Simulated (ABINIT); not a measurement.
# BaO (Fm-3m): how ε∞ follows the gap

The empty bands of BaO (Fm-3m) are shifted up rigidly by Δ, and ε∞ is computed for each shift.

The structure is cubic, space group Fm-3m (No. 225). The conventional cell has a = 5.500 Å, b = 5.500 Å, c = 5.500 Å, α = 90.00°, β = 90.00°, γ = 90.00°. Ba on site a has 6 O at 2.75 Å as nearest neighbours. O on site b is surrounded by 6 Ba at 2.75 Å.

Method: ABINIT 10.8.3, PBE, independent particles, k-mesh 10×10×10, Lorentzian half width 0.04 eV.

Launch of the response step: `optic optic.abi`. The series took 36 s in all, its band step included, on 4 threads of Arm Neoverse V2, on a shared host.

| Δ (eV) | ε∞ |
| --- | --- |
| 0.00 | 4.404 |
| 0.40 | 4.227 |
| 0.80 | 4.072 |
| 1.20 | ? |
| 1.60 | 3.811 |
| 2.00 | 3.699 |

With one effective transition at E₀ and fixed dipole strength, ε∞ − 1 = A/(E₀ + Δ), so 1/(ε∞ − 1) is linear in Δ.

Working, on the rows shown:

| x = Δ (eV) | y = 1/(ε∞ − 1) |
| --- | --- |
| 0 | 0.293772 |
| 0.4 | 0.309885 |
| 0.8 | 0.325521 |
| 1.6 | 0.355745 |
| 2 | 0.370508 |

Means: x̄ = 0.96, ȳ = 0.33109. Σ(x − x̄)(y − ȳ) = 0.1054, Σ(x − x̄)² = 2.752. Slope = 0.1054 / 2.752 = 0.03829; intercept = ȳ − slope · x̄ = 0.29433. Turned back into ε∞, the line misses the rows shown by at most 0.0065.

Question: Predict the last column of the withheld row from the fit.

Answer: At x = 1.2 the line gives y = 0.34027, that is 3.939. The run gave 3.934, so the interpolation is off by 0.0048, 0.7 % of the range in the table.

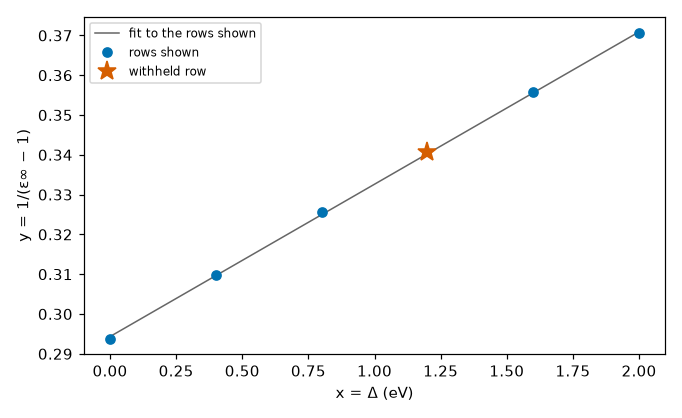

Refitted with all rows, the slope is 0.03833 and the intercept 0.29438. These give E₀ = intercept/slope = 7.7 eV, far above the least direct gap of 1.94 eV: most of the screening comes from transitions well over the edge. Over the first step ε∞ falls by 10 % per eV. The cell comes from an older database entry, whose edges can be off by a per cent or so. Excitons are left out and so are local fields; PBE gaps are as a rule too small. The values come from a sum over the points of one k-mesh and carry its error, which grows as the direct gap shrinks. Spin-orbit coupling is left out.
